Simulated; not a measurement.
# BeBi2C2: what a guessed cell relaxes into

Aim: relax a trial structure of BeBi2C2 and see where it ends.

Method: DFT PBE, scalar-relativistic, plane waves, PAW.

### Step 1. The system as given

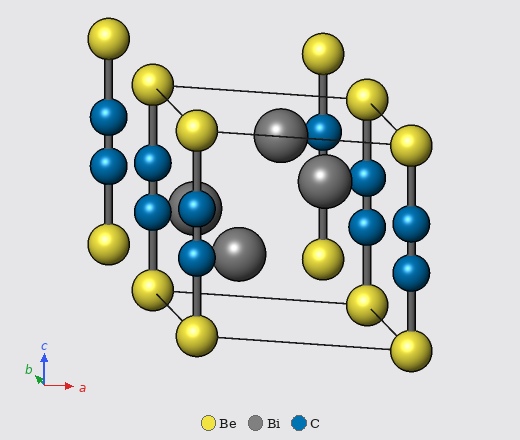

The starting structure, seen slightly off an axis (beryllium yellow, bismuth grey, carbon blue). 1×2×1 cells are drawn. Atoms on the faces are drawn again on the opposite ones.

Coordinates:

```xyz
5
Lattice="4.9825 0.0000 0.0000 -2.4913 4.3150 0.0000 0.0000 0.0000 4.6177" Properties=species:S:1:pos:R:3 pbc="T T T"
Be    0.0000    0.0000    0.0000
Bi    0.0000    2.8767    1.2625
Bi    2.4913    1.4383    3.3552
C     0.0000    0.0000    2.8616
C     0.0000    0.0000    1.7562
```

The cell is invented: species swapped into a database cell of Cs2PdC2 (P-3m1, No. 164), with Bi on the Cs sites and Be on the Pd sites. Its size is a rough estimate.

### Step 2. A first look at the guess

input.yaml

```yaml
crystal:
  lattice:
    - [4.98252074, 0.0, 0.0]
    - [-2.49126037, 4.31498953, 0.0]
    - [0.0, 0.0, 4.61774979]
  atoms:
    - { symbol: Be, position: [0.0, 0.0, 0.0] }
    - { symbol: Bi, position: [0.33333333, 0.66666667, 0.27340299] }
    - { symbol: Bi, position: [0.66666667, 0.33333333, 0.72659701] }
    - { symbol: C, position: [0.0, 0.0, 0.61968797] }
    - { symbol: C, position: [0.0, 0.0, 0.38031203] }
basis:
  ecutwfc: 420
kpoints:
  mp_grid: { grid: [6, 6, 4] }
hamiltonian:
  xc: pbe
scf:
  occupations: { method: gaussian, width: 0.1 }
  lower_state_search: "off"
output:
  forces: true
  stress: true
  eigenvalues: true
```

The run is started by

```
> dft run input.yaml --threads 1 --pin off --max-ram 2560MiB --backend cpu --events-out ev --progress --plain --runs-dir out
```

The program printed, cut to the lines that bear on the results:

```text
Warning: RAYON_NUM_THREADS=1 ignored (pool sized by the plan → 1); use --threads N
[...]
Pseudopotentials: kind: paw
Pseudopotential: Be, paw, valence charge 2, recommended cutoff 420 eV (normal), Be.paw
Pseudopotential: Bi, paw, valence charge 15, recommended cutoff 420 eV (normal), Bi.paw
Pseudopotential: C, paw, valence charge 4, recommended cutoff 420 eV (normal), C.paw
Functional definition: PBE
[...]
Crystal: 5 atoms, lattice volume = 99.279 Å³
Basis set: ecut = 420 eV, 1941 PW (Γ), exchange–correlation on 72×72×64 points (8 copies of the dense FFT grid, shifted against one another)
Bands: 25, of which v1, the nominal top of the filled ones, is band 20 counted from 1 (19 counted from 0)
Symmetry: 12 space group operations
[...]
SCF converged after 8 iterations
Free energy (F): -25382.308114 eV
[...]
E sigma→0 (E₀):  -25382.302827 eV
Entropy (-TS):   -0.010575 eV (-2.115 meV/atom)
Fermi energy:    8.585924 eV
[...]
--- Forces (eV/Å), atoms counted from 1 ---
  atom   1  Be     0.00000000     0.00000000     0.00000000
  atom   2  Bi    -0.00000000    -0.00000000    -0.90836482
  atom   3  Bi     0.00000000     0.00000000     0.90836482
  atom   4  C      0.00000000    -0.00000000    20.34033870
  atom   5  C     -0.00000000     0.00000000   -20.34033870
[...]
--- Stress (GPa, compression-positive) ---
        1.272706       0.000000       0.000000
        0.000000       1.272706       0.000000
        0.000000       0.000000      23.176562
  P = ⅓ Tr σ = 8.5740 GPa (85.740 kbar)
--- Band table (eV; the first three rows and the last of 24) ---
[... band rows left out ...]
[...]
```

It took 3.8 s on 1 thread of Arm Neoverse V1, shared host; peak memory 0.36 GiB.

The probe gives pressure 8.6 GPa, largest force 20.34 eV/Å, gap on this mesh none (metal). A cheap, loose relaxation comes first.

(Continued in part 2 of 3.)
